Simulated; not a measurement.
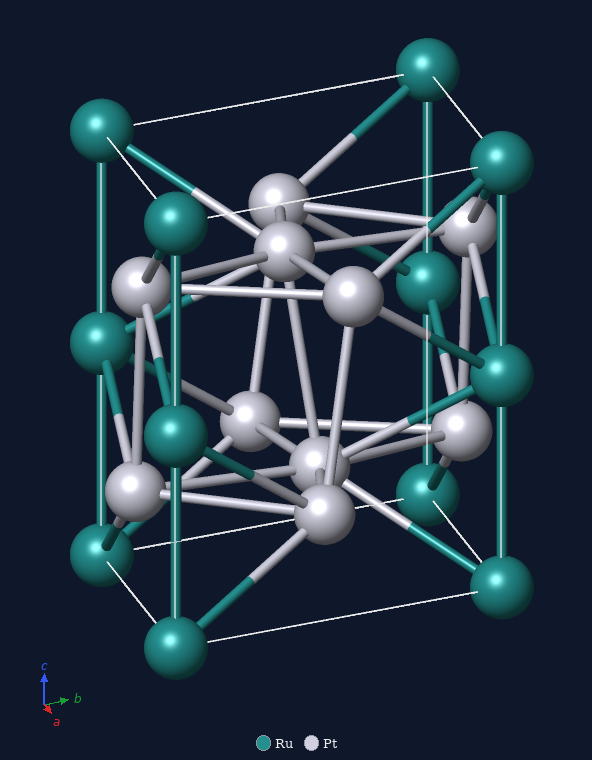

Drawn in the ball-and-stick manner and seen slightly off an axis. Atoms at the boundary of the conventional unit cell (the box) are drawn once for each face, edge or corner they touch. Cell: a = 5.23 Å, b = 5.23 Å, c = 5.34 Å, α = 90.00°, β = 90.00°, γ = 120.00°.

Provenance: a structure type filled with these elements by a generator (whether the compound takes this form wasn't checked). Earlier steps of the study may have refined or changed the cell and positions. The program was used for an electronic-structure calculation on it.

Question: What is this?

Answer: Formula: RuPt₃. Space group P6_3/mcm (No. 193), lattice primitive hexagonal. Atoms per cell: 8 (2 Ru, 6 Pt). Ru is linked to six Pt and two Ru in a distorted cubic arrangement (about 2.7 Å to Pt, 2.7 Å to Ru). Pt bonds to six Pt and two Ru (about 2.6 to 2.7 Å to Pt, 2.7 Å to Ru). The bonds build a three-dimensional framework.

Electronic-structure method: DFT PBE, scalar-relativistic, plane waves, PAW. Parameters: wavefunction cutoff 420 eV, a 12×12×8 grid in reciprocal space, Gaussian smearing of 0.1 eV, no spin polarisation.

Question: Predict the gap.

Answer: A metal: bands cross the Fermi level.

Question: What charge does Bader's analysis assign to each element?

Answer: Ru +0.39 e; Pt -0.13 e.

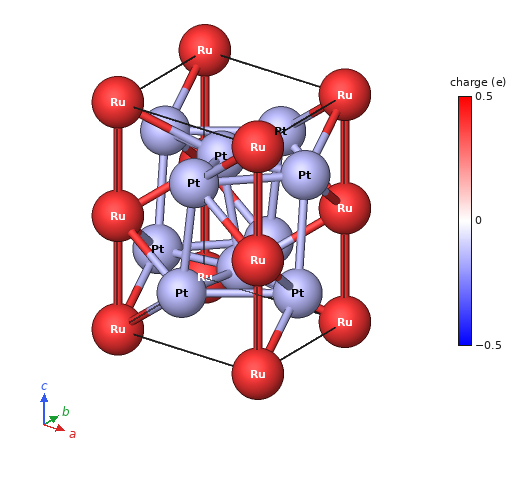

The atoms coloured by those charges. The run's cell of 8 atoms is drawn.

Question: Are forces and stress small enough to call this relaxed?

Answer: Yes. All forces vanish to within 0.01 eV/Å. The pressure is 0.0 GPa, close to zero.

Cost: the PBE single point behind this (8 atoms in its input) took 2.6 min (wall time) on one thread of Intel Xeon 6975P-C (Granite Rapids), with a peak memory of 1.4 GiB. Command: `dft run input.yaml --threads 1 --pin off --max-ram 2560MiB --backend cpu --events-out ev --progress --plain --runs-dir out`. The host was shared, and the program was a development build.
